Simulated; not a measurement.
# BH7O2Si2: a spread of methods and bases, part 2 of 2

Gaussian basis; the settings change from run to run.

### 9 wB97X-V/def2-TZVPP

Set apart from the defaults: charge -1, multiplicity 2, atoms shaken by 0.03 Å, finite nuclei.

in.yaml

```yaml
crystal:
  periodic: [false, false, false]
  atoms:
    - {symbol: B, position_ang: [-1.204618, 0.040155, 0.469017]}
    - {symbol: Si, position_ang: [-1.116309, -0.399167, -1.402704]}
    - {symbol: O, position_ang: [0.281848, -0.271268, -2.178631]}
    - {symbol: Si, position_ang: [0.583844, 0.059629, 1.282874]}
    - {symbol: O, position_ang: [1.713774, 0.005086, 0.040325]}
    - {symbol: H, position_ang: [-1.262467, 1.114602, -0.245850]}
    - {symbol: H, position_ang: [-2.188432, -0.194105, 1.036931]}
    - {symbol: H, position_ang: [-2.220065, -0.473954, -2.366548]}
    - {symbol: H, position_ang: [1.048028, -0.131424, -1.613272]}
    - {symbol: H, position_ang: [0.807691, -1.135447, 2.266531]}
    - {symbol: H, position_ang: [0.920536, 1.275014, 2.121365]}
    - {symbol: H, position_ang: [2.590073, 0.156672, 0.328392]}
basis:
  gaussian: {orbitals: def2-TZVPP, nuclear_model: gaussian}
total_charge: -1
magnetization: {spin_polarized: true, initial_magnetization: 1}
hamiltonian: {xc: {name: wB97X-V}}
output: {forces: true}
```

Command:

```bash
$ dft run in.yaml --threads 4 --pin off --events-out ev --progress --plain --max-ram 10444MiB
```

Log, shortened:

```text
Functional definition: wB97X-V
  name "wB97X-V"
  cite "Mardirossian & Head-Gordon, Phys. Chem. Chem. Phys. 16, 9904 (2014) doi:10.1039/C3CP54374A"
  cite "Becke, J. Chem. Phys. 107, 8554 (1997) doi:10.1063/1.475007"
  cite "Vydrov & Van Voorhis, J. Chem. Phys. 133, 244103 (2010) doi:10.1063/1.3521275"
[...]
      + integral(e_c_pw_opposite_spin*poly(b97_u_opposite, cos0, cos1)) + vv10(b, c)
1466 factors; their error is unknown
351 factors; integrals over basis functions are off by at most 1.1e-5 eV
[...]
mean field -20639.35426465 eV, -758.4822793693 hartree, gradient 3.2e-5 eV, S^2 0.754476; 2 other end points of the search recorded, 0 dependent functions left out
[...]
reference -20639.35426312 eV, -758.4822793130 hartree; 29, 28 occupied and 246, 247 virtual orbitals, 1466 factors
Total energy: -20639.35426312 eV, -758.4822793130 hartree
[...]
Atom 2 at     0.281848    -0.271268    -2.178631 Å, force     1.891198     0.927637    -1.697413 eV/Å
Atom 3 at     0.583844     0.059629     1.282874 Å, force    -1.467440    -0.519021     0.690137 eV/Å
Atom 4 at     1.713774     0.005086     0.040325 Å, force    -0.243850    -0.147647    -0.143431 eV/Å
Atom 5 at    -1.262467     1.114602    -0.245850 Å, force    -0.123749     0.539848     1.322492 eV/Å
Atom 6 at    -2.188432    -0.194105     1.036931 Å, force    -0.926398    -0.163975     0.555638 eV/Å
Atom 7 at    -2.220065    -0.473954    -2.366548 Å, force    -0.305414     0.760175    -0.348007 eV/Å
Atom 8 at     1.048028    -0.131424    -1.613272 Å, force    -0.094265    -0.033128     0.153976 eV/Å
Atom 9 at     0.807691    -1.135447     2.266531 Å, force     0.239903     0.601903    -0.475208 eV/Å
Atom 10 at     0.920536     1.275014     2.121365 Å, force     0.300592    -0.160114    -0.017274 eV/Å
Atom 11 at     2.590073     0.156672     0.328392 Å, force     1.315445     0.208968     0.274799 eV/Å
Dipole moment:     1.080633     0.301933     0.214123 e Å
```

It took 29 s on 4 threads of Arm Neoverse V1, shared host; peak memory 1.4 GiB.

Largest force 4.099 eV/Å, ⟨S²⟩ 0.754.

### 10 RPA/x2c-TZVPPall

Set apart from the defaults: unrestricted orbitals, atoms shaken by 0.03 Å, a grid of angular degree 11, a point charge of 0.50 e beside it.

in.yaml

```yaml
crystal:
  periodic: [false, false, false]
  atoms:
    - {symbol: B, position_ang: [-1.187671, 0.074757, 0.499760]}
    - {symbol: Si, position_ang: [-1.087585, -0.388162, -1.328913]}
    - {symbol: O, position_ang: [0.283694, -0.237169, -2.131486]}
    - {symbol: Si, position_ang: [0.585300, 0.016703, 1.343212]}
    - {symbol: O, position_ang: [1.708545, -0.008957, 0.078064]}
    - {symbol: H, position_ang: [-1.323643, 1.124670, -0.179142]}
    - {symbol: H, position_ang: [-2.191091, -0.148104, 1.087769]}
    - {symbol: H, position_ang: [-2.173184, -0.466144, -2.402612]}
    - {symbol: H, position_ang: [1.053299, -0.145738, -1.493319]}
    - {symbol: H, position_ang: [0.775443, -1.112854, 2.259835]}
    - {symbol: H, position_ang: [0.898369, 1.266297, 2.179758]}
    - {symbol: H, position_ang: [2.613864, 0.058683, 0.354902]}
basis:
  gaussian: {orbitals: x2c-TZVPPall, final_grid: {core_spheres: 5, valence_spheres: 4, degree: 11}, point_charges: [{charge: 0.50, position_ang: [5.669, 0.013, 0.190]}]}
magnetization: {spin_polarized: true, initial_magnetization: 0}
hamiltonian: {xc: {name: PBE}}
correlation: {method: rpa}
```

The command is unchanged.

Log, shortened:

```text
Functional definition: PBE
  name "PBE"
  cite "Perdew, Burke & Ernzerhof, Phys. Rev. Lett. 77, 3865 (1996) doi:10.1103/PhysRevLett.77.3865"
  parent pbe
[...]
1617 factors; integrals over basis functions are off by at most 1.0e-3 eV
[...]
mean field -20666.09276526 eV, -759.4649011424 hartree, gradient 4.5e-6 eV, S^2 0.000000; 0 other end points of the search recorded, 0 dependent functions left out
13 core orbitals not correlated: weight in the atoms' cores, before any rotation towards them, 1.000 or more for the frozen orbitals, at most 0.000 for the correlated occupied ones
reference -20618.94756396 eV, -757.7323469510 hartree; 15, 15 occupied and 247, 247 virtual orbitals, 1617 factors
Total energy: -20657.77240496 eV, -759.1591335412 hartree
Relativity: scalar
```

Wall time 9.5 s (4 threads of Arm Neoverse V1, shared host); peak memory 0.89 GiB.

⟨S²⟩ 0.000.

### 11 All runs side by side

```tsv
level	charge	multiplicity	geometry	functions	energy (eV)	time
wB97/aug-cc-pVDZ	-1	2	shaken, point charge	186	-20643.685	82 s
PBE0-DH/def2-TZVP	0	1	relaxed	209	-20630.644	13 s
wPBEh/def2-TZVPP	0	3	shaken	275	-20625.630	27 s
r2SCAN/cc-pVTZ-DK	0	1	relaxed	256	-20676.007	29 s
wB97/def2-TZVPP	0	3	relaxed	275	-20671.052	23 s
wB97M-V/def2-TZVP	0	1	relaxed	209	-20640.831	6.5 s
RPA/STO-3G	0	1	relaxed	40	-20345.524	0.8 s
wB97X-V/def2-TZVPP	-1	2	shaken	275	-20639.354	29 s
RPA/x2c-TZVPPall	0	1	shaken, point charge	275	-20657.772	9.5 s
```

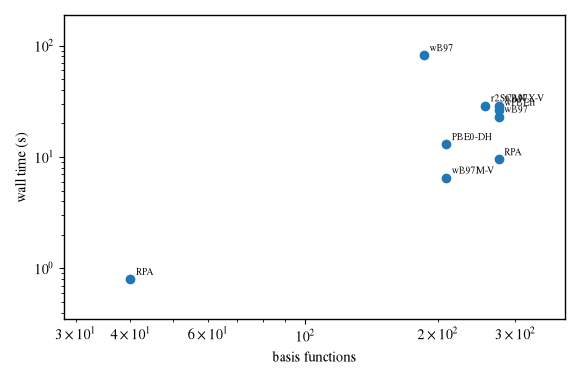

Wall time against the number of basis functions (shared host).

### 12 Summary of results

What follows sums up all 2 parts.

| quantity | value |
| --- | --- |
| runs | 9 |
| quickest | RPA/STO-3G, 0.8 s |
| slowest | wB97/aug-cc-pVDZ, 82 s |
| spread of total energies, same state and geometry | 330.5 eV |
| dipole, same state and geometry | 1.27 to 1.41 D |

What this shows: Run time spans a factor of 103, from RPA/STO-3G to wB97/aug-cc-pVDZ. The jobs differ in tasks and options as well as level. The totals spread over 330 eV; they can't be compared across methods or bases. Some of these runs are scalar-relativistic and others not, which shifts the totals of all-electron atoms past neon by several eV an atom and more; core potentials, where a basis has them, take the core out of the total altogether. At the PBE0-D4/def2-TZVP geometry and in the same state, the sound runs without point charges leave forces up to 0.37 eV/Å (r2SCAN/cc-pVTZ-DK).
